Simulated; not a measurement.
# Single-point calculation, with input and output: Si16O33 (charge −1) (part 1 of 2)

Si16O33 (defect cell, 49 atoms in the cell, total charge −1), computed with DFT PBE, scalar-relativistic, plane waves, PAW, spin-polarised.

The structure derives from an entry of the Crystallography Open Database.

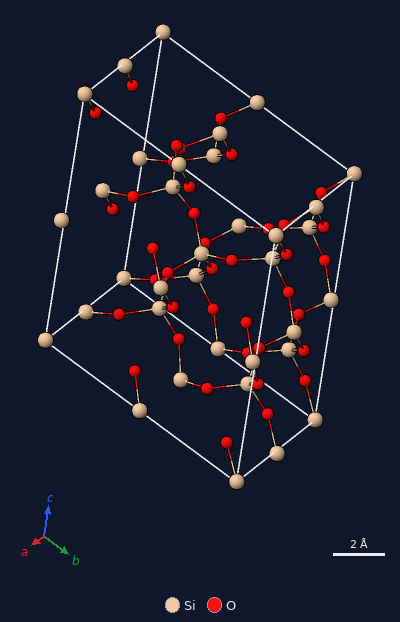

Fig. 1: The structure as given in the input (ball-and-stick view of the cell of the calculation, seen slightly off an axis). An atom can appear more than once, as a periodic image. Near neighbours in the periodic cell (some may lie outside the picture): Si has 4 O at 1.62 to 1.68 Å; O has 2 Si at 1.62 to 1.64 Å; O has 1 O at 1.49 Å and 1 Si at 1.68 Å.

## The input
```yaml
crystal:
  lattice:
    - [9.4962, 0.0, 0.0]
    - [0.0, 9.4962, 0.0]
    - [-4.7481, -4.7481, 7.488]
  atoms:
    - { symbol: Si, position: [0.002954295, 0.0030318034, 0.0049402965] }
    - { symbol: Si, position: [-0.0033265359, -0.013807942, 0.4805320042] }
    - { symbol: Si, position: [0.5139921592, 0.002650338, 0.489173476] }
    - { symbol: Si, position: [0.487752762, 0.0053365392, -0.0087510007] }
    - { symbol: Si, position: [-0.0253758784, 0.493807446, 0.4926325463] }
    - { symbol: Si, position: [0.0170847084, 0.5003110655, 0.0081979771] }
    - { symbol: Si, position: [0.4598688122, 0.4908259759, -0.0121072665] }
    - { symbol: Si, position: [0.4973810354, 0.5066727738, 0.518647333] }
    - { symbol: Si, position: [0.1189694923, 0.3765086853, 0.2611904247] }
    - { symbol: Si, position: [0.0985102782, 0.3630224737, 0.7337868132] }
    - { symbol: Si, position: [0.6557594314, 0.3736153433, 0.7535372035] }
    - { symbol: Si, position: [0.6018091302, 0.3841614613, 0.2522295063] }
    - { symbol: Si, position: [0.112394862, 0.8689155327, 0.7367129892] }
    - { symbol: Si, position: [0.1412023339, 0.8722520234, 0.2492590012] }
    - { symbol: Si, position: [0.6183226063, 0.8587471505, 0.222685204] }
    - { symbol: Si, position: [0.6276002701, 0.8846426588, 0.7500403522] }
    - { symbol: O, position: [0.3054550125, 0.5057127148, 0.4087954367] }
    - { symbol: O, position: [0.2787416648, 0.5034167044, 0.8656485951], spin: 0.2 }
    - { symbol: O, position: [0.8368020446, 0.5087666575, 0.8763221845] }
    - { symbol: O, position: [0.7908749574, 0.5067909444, 0.375541556] }
    - { symbol: O, position: [0.2986098418, 0.994797277, 0.8579607929] }
    - { symbol: O, position: [0.3249643136, 1.0021910291, 0.3660386052] }
    - { symbol: O, position: [0.8102689102, 0.9676712473, 0.3326474428] }
    - { symbol: O, position: [0.816656237, 1.0076569264, 0.8839182274] }
    - { symbol: O, position: [0.1280019908, 0.1921564112, 0.1386075797] }
    - { symbol: O, position: [0.1053394218, 0.1809933998, 0.6061367768], spin: 0.2 }
    - { symbol: O, position: [0.6402294661, 0.1890569214, 0.6034999471] }
    - { symbol: O, position: [0.6002885399, 0.1984797201, 0.1209518314] }
    - { symbol: O, position: [0.1090960272, 0.6769311792, 0.6200330387] }
    - { symbol: O, position: [0.1483093623, 0.684643722, 0.130275335] }
    - { symbol: O, position: [0.5971894646, 0.6645838492, 0.0867477663] }
    - { symbol: O, position: [0.6218508452, 0.6923814662, 0.6297624374] }
    - { symbol: O, position: [0.0309898588, 0.3649263614, 0.3621312253] }
    - { symbol: O, position: [0.057703015, 0.3551591329, 0.8709395808] }
    - { symbol: O, position: [0.6493655114, 0.357559358, 0.9097802566], spin: 0.2 }
    - { symbol: O, position: [0.544450987, 0.3774550756, 0.3786044732] }
    - { symbol: O, position: [0.0575106468, 0.8804503905, 0.8706864894] }
    - { symbol: O, position: [0.084984015, 0.8739499022, 0.379880333] }
    - { symbol: O, position: [0.5712477076, 0.8695440924, 0.3627109141] }
    - { symbol: O, position: [0.557337383, 0.8898313721, 0.8703496367] }
    - { symbol: O, position: [0.0103241729, 0.4460496559, 0.1359554782] }
    - { symbol: O, position: [-0.0326807155, 0.4251889483, 0.6115482598] }
    - { symbol: O, position: [0.5184090163, 0.4482628067, 0.6544058899] }
    - { symbol: O, position: [0.4757386292, 0.4565291131, 0.1381762145] }
    - { symbol: O, position: [-0.0126683681, 0.9241229033, 0.6027885262] }
    - { symbol: O, position: [0.0066244621, 0.9279453643, 0.1218939481] }
    - { symbol: O, position: [0.4938812967, 0.9334835074, 0.1117443411] }
    - { symbol: O, position: [0.5153220335, 0.9480192479, 0.6202073605] }
    - { symbol: O, position: [0.4659433909, 0.3183931239, 0.8315659121], spin: 0.2 }
magnetization:
  spin_polarized: true
total_charge: -1
basis:
  ecutwfc: 420
  fft_grid_basis: typed
kpoints:
  mp_grid: { grid: [2, 2, 2] }
hamiltonian:
  xc: pbe
  pseudopotentials: { kind: paw }
scf:
  occupations: { method: gaussian, width: 0.05 }
output:
  forces: true
  stress: false
  eigenvalues: true
  bader: true
  write_density: true
  volumetric_format: npy
  populations: true
```

Run on 4 threads of Arm Neoverse V1, 24 GiB of memory available, shared host.

Command:
```bash
dft run input.yaml --threads 4 --pin off --max-ram 10240MiB --backend cpu --events-out ev --progress --plain --runs-dir out
```

## Output
```
Engine: dft, aarch64-unknown-linux-gnu
Pseudopotentials: kind: paw
Pseudopotential: Si, paw, valence charge 4, recommended cutoff 420 eV (normal), Si.paw
Pseudopotential: O, paw, valence charge 6, recommended cutoff 420 eV (normal), O.paw
Functional definition: PBE
  parameter kappa = 0.804
  parameter beta = 0.06672455060314922
  exchange = pbe_x(kappa = kappa, mu = beta*pi^2/3)
  correlation = pbe_c(beta = beta)
Crystal: 49 atoms, lattice volume = 675.251 Å³
Basis set: ecut = 420 eV, 13185 PW (Γ), exchange–correlation on 128×128×144 points (8 copies of the dense FFT grid, shifted against one another)
Bands: 181, of which v1, the nominal top of the filled ones, is band 132 counted from 1 (131 counted from 0)
Symmetry: 1 space group operations
Space group: P1 (ITA 1), of the structure as read, at distance tolerance 8.8e-5 Å
Magnetic group: BNS 1.1 (UNI 1), of the structure as read, at distance tolerance 8.8e-5 Å
k-points: 8
Non-local potential: Si, projectors of the file, l = 0: 2, l = 1: 2, l = 2: 2
Non-local potential: O, projectors of the file, l = 0: 2, l = 1: 2, l = 2: 1
PAW form: soft (Blöchl's): semilocal exchange-correlation on the pseudo side does not see the compensation charge
PAW one-centre angular grid: Si, 110 points (default); XC on 64 Gauss nodes
PAW one-centre angular grid: O, 110 points (default); XC on 64 Gauss nodes
Initial density: superposition of atomic densities (chi_scale 0.1, normalization cell, long waves kept (reshape's long-wave potential 0.15 eV rms))
Starting moments: Σ|m| = 0.8 μB on 4 of 49 sites
Initial wavefunctions: pseudopotential atomic-orbital guess
Functional: x = pbe(κ = 0.804, μ = 0.2195149727645171), c = pbe(β = 0.06672455060314922)
SCF iter   1: F=—  HF=-28963.410774 eV  |F-HF|=—  |Δ(HF+E_count)|=         —  Δρ=5.94e-2 (↑5.79e-2 ↓5.94e-2)  dr2=8.31e1  dr2_m=1.02e-1  M=0.084 μB ∫|m|=0.171 μB  β_m=0.30  ethr=3.10e-3  ⟨swp⟩=6.7  Hψ=13038  notcnv=0  defer=201
preconditioner: auto → Resta (q_TF=auto, 2.332 Å⁻¹)  ε∞=3.1  [insulator: Δε(μ)=0.148 eV  Ē_g=13.939 eV  σ=0.050 eV  W_gap=0.59  n_scr=144 (ndim 8)  ℏωp=20.2 eV  f_vac=0.091  D(μ)=7.81/eV (n_scr^D=34)  ε∞_Penn≈3.1]
spin=Collinear: Resta preconditioning applied to the charge; magnetization (m = ρ↑ − ρ↓) channel mixes plain (no charge-response kernel on spin).
SCF iter   2: F=—  HF=-28943.903756 eV  |F-HF|=—  |Δ(HF+E_count)|=    1.95e1  Δρ=2.85e-2 (↑2.73e-2 ↓2.85e-2)  dr2=1.86e1  dr2_m=6.19e-2  M=0.394 μB ∫|m|=0.440 μB  β_m=0.30  ethr=3.10e-3  ⟨swp⟩=3.0  Hψ=5592  notcnv=0  defer=674
preconditioner: auto → Kerker (q_TF=auto, 2.332 Å⁻¹)  [metal: Δε(μ)=0.025 eV  Ē_g=13.299 eV  σ=0.050 eV  W_gap=0.27  n_scr=144 (ndim 8)  ℏωp=20.2 eV  f_vac=0.101  D(μ)=6.46/eV (n_scr^D=22)]
spin=Collinear: Kerker preconditioning applied to the charge; magnetization (m = ρ↑ − ρ↓) channel mixes plain (no charge-response kernel on spin).
SCF iter   3: F=—  HF=-28940.025440 eV  |F-HF|=—  |Δ(HF+E_count)|=    3.88e0  Δρ=1.55e-2 (↑1.52e-2 ↓1.55e-2)  dr2=2.93e0  dr2_m=3.26e-2  M=0.396 μB ∫|m|=0.440 μB  β_m=0.30  ethr=3.10e-3  ⟨swp⟩=2.1  Hψ=5039  notcnv=0  defer=674
SCF iter   4: F=—  HF=-28939.931236 eV  |F-HF|=—  |Δ(HF+E_count)|=   9.42e-2  Δρ=6.61e-3 (↑6.47e-3 ↓6.61e-3)  dr2=6.54e-1  dr2_m=1.78e-2  M=0.393 μB ∫|m|=0.438 μB  β_m=0.30  ethr=1.11e-3  ⟨swp⟩=2.0  Hψ=2336  notcnv=0  defer=674
SCF iter   5: F=—  HF=-28939.987314 eV  |F-HF|=—  |Δ(HF+E_count)|=   5.61e-2  Δρ=3.35e-3 (↑3.35e-3 ↓2.29e-3)  dr2=1.55e-1  dr2_m=2.56e-2  M=0.526 μB ∫|m|=0.553 μB  β_m=0.30  ethr=2.49e-4  ⟨swp⟩=2.0  Hψ=3458  notcnv=0  defer=674
SCF iter   6: F=—  HF=-28940.028688 eV  |F-HF|=—  |Δ(HF+E_count)|=   4.14e-2  Δρ=1.78e-3 (↑1.77e-3 ↓1.78e-3)  dr2=7.28e-2  dr2_m=9.94e-3  M=0.496 μB ∫|m|=0.525 μB  β_m=0.30  ethr=5.91e-5  ⟨swp⟩=2.0  Hψ=2340  notcnv=0  defer=674
SCF iter   7: F=—  HF=-28940.062791 eV  |F-HF|=—  |Δ(HF+E_count)|=   3.41e-2  Δρ=1.48e-3 (↑9.70e-4 ↓1.48e-3)  dr2=2.03e-2  dr2_m=2.51e-3  M=0.428 μB ∫|m|=0.468 μB  β_m=0.30  ethr=2.77e-5  ⟨swp⟩=2.0  Hψ=4428  notcnv=0  defer=674
Mixer restart at iter 7: flushing history
spin-set hold released at iteration 7 (site moments contracting): the magnetisation degrees of freedom join the quasi-Newton model from the next iteration; the mixer history was flushed
SCF iter   8: F=—  HF=-28940.065190 eV  |F-HF|=—  |Δ(HF+E_count)|=   2.40e-3  Δρ=1.20e-3 (↑1.20e-3 ↓1.17e-3)  dr2=1.85e-2  dr2_m=6.72e-3  M=0.534 μB ∫|m|=0.560 μB  β_m=0.42  ethr=7.74e-6  ⟨swp⟩=2.0  Hψ=3366  notcnv=0  defer=674
SCF iter   9: F=—  HF=-28940.068722 eV  |F-HF|=—  |Δ(HF+E_count)|=   3.53e-3  Δρ=9.40e-4 (↑9.40e-4 ↓8.46e-4)  dr2=1.51e-2  dr2_m=4.13e-3  M=0.559 μB ∫|m|=0.585 μB  β_m=0.36  ethr=7.03e-6  ⟨swp⟩=2.0  Hψ=3774  notcnv=0  defer=674
SCF iter  10: F=—  HF=-28940.071765 eV  |F-HF|=—  |Δ(HF+E_count)|=   3.04e-3  Δρ=7.67e-4 (↑7.67e-4 ↓5.02e-4)  dr2=1.44e-2  dr2_m=2.04e-3  M=0.601 μB ∫|m|=0.629 μB  β_m=0.63  ethr=5.75e-6  ⟨swp⟩=1.9  Hψ=3822  notcnv=0  defer=674
SCF iter  11: F=—  HF=-28940.071746 eV  |F-HF|=—  |Δ(HF+E_count)|=   1.92e-5  Δρ=4.90e-4 (↑4.90e-4 ↓1.97e-4)  dr2=2.95e-3  dr2_m=5.67e-4  M=0.589 μB ∫|m|=0.624 μB  β_m=0.81  ethr=5.49e-6  ⟨swp⟩=2.0  Hψ=4322  notcnv=0  defer=674
SCF iter  12: F=—  HF=-28940.071877 eV  |F-HF|=—  |Δ(HF+E_count)|=   1.31e-4  Δρ=3.03e-4 (↑3.03e-4 ↓1.27e-4)  dr2=1.31e-3  dr2_m=1.26e-4  M=0.548 μB ∫|m|=0.582 μB  β_m=0.85  ethr=1.12e-6  ⟨swp⟩=2.0  Hψ=4706  notcnv=0  defer=674
SCF iter  13: F=—  HF=-28940.071708 eV  |F-HF|=—  |Δ(HF+E_count)|=   1.69e-4  Δρ=8.11e-5 (↑8.11e-5 ↓4.84e-5)  dr2=2.90e-4  dr2_m=8.58e-6  M=0.548 μB ∫|m|=0.580 μB  β_m=0.92  ethr=4.98e-7  ⟨swp⟩=2.0  Hψ=4223  notcnv=0  defer=674
SCF iter  14: F=—  HF=-28940.071665 eV  |F-HF|=—  |Δ(HF+E_count)|=   4.32e-5  Δρ=7.60e-5 (↑7.60e-5 ↓2.85e-5)  dr2=1.30e-4  dr2_m=9.66e-6  M=0.542 μB ∫|m|=0.574 μB  β_m=0.96  ethr=1.10e-7  ⟨swp⟩=2.0  Hψ=3317  notcnv=0  defer=674
SCF iter  15: F=—  HF=-28940.071660 eV  |F-HF|=—  |Δ(HF+E_count)|=   5.50e-6  Δρ=2.70e-5 (↑2.70e-5 ↓2.69e-5)  dr2=3.00e-5  dr2_m=3.25e-8  M=0.547 μB ∫|m|=0.579 μB  β_m=0.86  ethr=4.93e-8  ⟨swp⟩=2.1  Hψ=3532  notcnv=0  defer=674
SCF iter  16: F=—  HF=-28940.072139 eV  |F-HF|=—  |Δ(HF+E_count)|=   4.80e-4  Δρ=1.18e-5 (↑1.18e-5 ↓1.07e-5)  dr2=9.93e-6  dr2_m=4.77e-8  M=0.547 μB ∫|m|=0.579 μB  β_m=0.93  ethr=1.14e-8  ⟨swp⟩=2.0  Hψ=3940  notcnv=0  defer=674
SCF iter  17: F=—  HF=-28940.072139 eV  |F-HF|=—  |Δ(HF+E_count)|=   5.71e-8  Δρ=1.21e-5 (↑1.21e-5 ↓5.74e-6)  dr2=3.73e-6  dr2_m=1.61e-7  M=0.546 μB ∫|m|=0.578 μB  β_m=0.96  ethr=3.78e-9  ⟨swp⟩=2.0  Hψ=3818  notcnv=0  defer=674
SCF iter  18: F=—  HF=-28940.072139 eV  |F-HF|=—  |Δ(HF+E_count)|=   2.58e-7  Δρ=7.27e-6 (↑7.27e-6 ↓5.57e-6)  dr2=1.44e-6  dr2_m=4.11e-8  M=0.547 μB ∫|m|=0.579 μB  β_m=0.90  ethr=1.42e-9  ⟨swp⟩=2.0  Hψ=4037  notcnv=0  defer=674
SCF iter  19: F=—  HF=-28940.072139 eV  |F-HF|=—  |Δ(HF+E_count)|=   1.61e-7  Δρ=4.48e-6 (↑4.48e-6 ↓2.97e-6)  dr2=5.38e-7  dr2_m=2.18e-8  M=0.547 μB ∫|m|=0.579 μB  β_m=0.89  ethr=5.49e-10  ⟨swp⟩=2.0  Hψ=4284  notcnv=0  defer=674
SCF iter  20: F=—  HF=-28940.072139 eV  |F-HF|=—  |Δ(HF+E_count)|=   8.80e-9  Δρ=7.60e-6 (↑7.60e-6 ↓2.56e-6)  dr2=8.28e-7  dr2_m=7.81e-8  M=0.546 μB ∫|m|=0.578 μB  β_m=0.69  ethr=2.04e-10  ⟨swp⟩=2.0  Hψ=4314  notcnv=0  defer=674
SCF iter  21: F=—  HF=-28940.072139 eV  |F-HF|=—  |Δ(HF+E_count)|=   7.02e-8  Δρ=2.48e-6 (↑2.48e-6 ↓7.75e-7)  dr2=1.36e-7  dr2_m=9.18e-9  M=0.546 μB ∫|m|=0.579 μB  β_m=0.80  ethr=2.04e-10  ⟨swp⟩=2.5  Hψ=3180  notcnv=0  defer=674
SCF iter  22: F=—  HF=-28940.072139 eV  |F-HF|=—  |Δ(HF+E_count)|=   5.67e-9  Δρ=9.20e-7 (↑9.20e-7 ↓4.64e-7)  dr2=2.97e-8  dr2_m=1.17e-9  M=0.546 μB ∫|m|=0.579 μB  β_m=0.90  ethr=3.80e-11  ⟨swp⟩=13.9  Hψ=15929  notcnv=0
SCF iter  23: F=—  HF=-28940.072139 eV  |F-HF|=—  |Δ(HF+E_count)|=  8.00e-10  Δρ=8.91e-7 (↑8.91e-7 ↓2.84e-7)  dr2=1.61e-8  dr2_m=1.09e-9  M=0.546 μB ∫|m|=0.579 μB  β_m=0.84  ethr=1.13e-11  ⟨swp⟩=2.8  Hψ=5357  notcnv=0
SCF iter  24: F=-28940.072139 eV  HF=-28940.072139 eV  |F-HF|=1.46e-9  |Δ(HF+E_count)|=  5.42e-10  Δρ=2.00e-7 (↑2.00e-7 ↓2.00e-7)  dr2=2.48e-9  dr2_m=8.90e-12  M=0.547 μB ∫|m|=0.579 μB  ethr=6.11e-12  ⟨swp⟩=2.0  Hψ=5065  notcnv=0
SCF 1 converged in 24 iterations: F = -28940.072139 eV  dr2 = 2.48e-9
  greatest PAW one-centre occupation: 0.883 electrons in one spin orbital (limit 2), on the O atom at site 48 (counted from 0), in its partial waves of l = 0
```

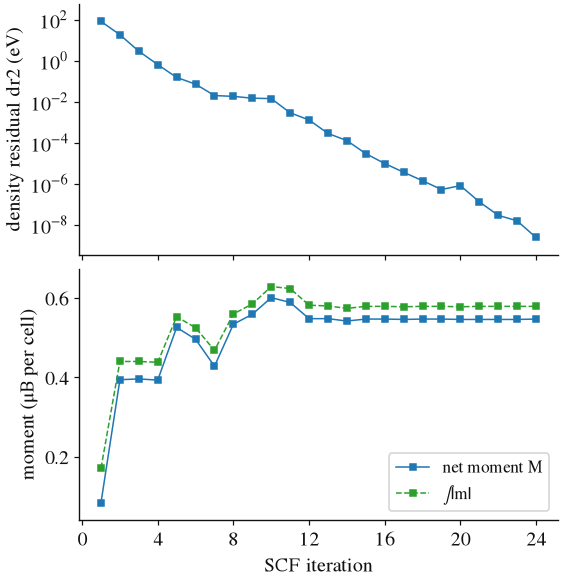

Fig. 2: Convergence of the self-consistent field: density residual dr2 and magnetic moment against the SCF iteration. The residual falls almost steadily, with no more than small rises. The net moment goes from 0.1 to 0.5 μB per cell.

```
SCF converged after 24 iterations
Magnetization: 0.5465 μB (131.7733 up, 131.2267 down)
Absolute magnetization: 0.5795 μB (∫|ρ↑−ρ↓|, with the PAW one-centre terms)
Spin contamination: 0.0195 ħ² per cell (⟨S²⟩ above its minimum at these occupations)
Per-site moments (μB) at R_I (Å): [(6.708228798087476e-5, 0.6680939266878627), (0.0004949721018167748, 0.670712517569997), (0.0003072107141985008, 0.669727086588519), (9.731578011061363e-5, 0.6673972092931283), (0.00016687527437632947, 0.6707087238688785), (0.00029632474656108334, 0.6681704648513366), (0.001864047700415034, 0.6685236637285313), (0.0002218825825310445, 0.6691913004876021), (0.0004886288003573863, 0.6706682176455772), (0.0002971255292381076, 0.6681720402136171), (0.001879401129614612, 0.668570936661264), (0.0003034489824931449, 0.6697921605133721), (6.82036612293154e-5, 0.6680787530313883), (0.00016700469992840213, 0.6707068451419245), (0.00022365006281747408, 0.6692262662701879), (9.687955982603761e-5, 0.6674140023361014), (0.0008826972564837004, 0.6691913004876021), (0.008835819236482849, 0.6685236637285313), (0.008856357213484267, 0.668570936661264), (0.000666763175963842, 0.6707087238688785), (0.000539767307436976, 0.6690521401295739), (0.0006693734689535755, 0.6707068451419245), (0.0008892489612574907, 0.6692262662701879), (0.0005393364322508033, 0.6690450931033486), (0.0006010788770277858, 0.6720284190378019), (0.002593729976143828, 0.6681720402136171), (0.0017849771754977672, 0.6731939254686818), (0.0002830200958798133, 0.6692831122433393), (0.0005737312701243868, 0.6711460689253769), (0.0012027517543062893, 0.6715847746765418), (0.00042770996438806633, 0.6700489882952787), (0.0003748243497413699, 0.6712567651211947), (0.0006856661767766629, 0.6711338306866647), (0.001663113821563378, 0.6728428305661956), (0.136550289352729, 0.6147667560591249), (0.0003898514401131242, 0.67104562073714), (0.00043298539626474155, 0.6680787530313883), (0.0006865776556174458, 0.6711165122856427), (0.0003929852253628981, 0.6710108205664055), (0.0002501598533937664, 0.6673972092931283), (0.0025857466336854417, 0.6681704648513366), (0.0012009246192014214, 0.671658261879898), (0.0004276639719103325, 0.6698867532803385), (0.0017761652714491042, 0.6731720349578278), (0.0006041186332595316, 0.6720801628412725), (0.00057363535846322, 0.6710583653120846), (0.0003757945593109681, 0.6712397802644257), (0.000282949247978971, 0.6691762548492939), (0.13658042104930382, 0.6147667560591249)]
Free energy (F): -28940.072139 eV
Harris-Foulkes:  -28940.072139 eV  (|F-HF|=1.46e-9)
Internal energy: -28940.063052 eV  (E = F + TS)
E sigma→0 (E₀):  -28940.067596 eV
Entropy (-TS):   -0.009086 eV (-0.185 meV/atom)
Fermi energy:    7.980492 eV
--- Per-component energies (eV) ---
  E_band       = -1346.432651
  E_kinetic    = 6619.207355
  E_local      = -17763.758051  (includes V_loc(G=0)·N_el)
  E_nonlocal   = 1972.635742
  E_hartree    = 6490.146716
  E_xc         = -3350.844766
  E_vxc        = -3898.924888  (∫ρ·V_xc dr)
  E_paw        = -13453.242881  (= ΣΔE_a)
  E_vpaw       = -1255.973179  (= ΣTr[D̂ρ^β])
  E_aug_tail   = 0.084803  (compensation charges beyond the density's cutoff)
  E_ewald      = -9454.291970
  E_smearing   = -0.009086  (= −TS)
  E_closure    = 0.000000  (closes the sum)
  E_deformation_potential = -10.803288  (in the stress; not in F)
  Σ components = -28940.072139   (vs F -28940.072139, Δ=0.00e0)
```

Run time: the run behind this (49 atoms in its input) took 4.1 min on 4 threads of Arm Neoverse V1. The machine was shared with other jobs. The program was a development build.
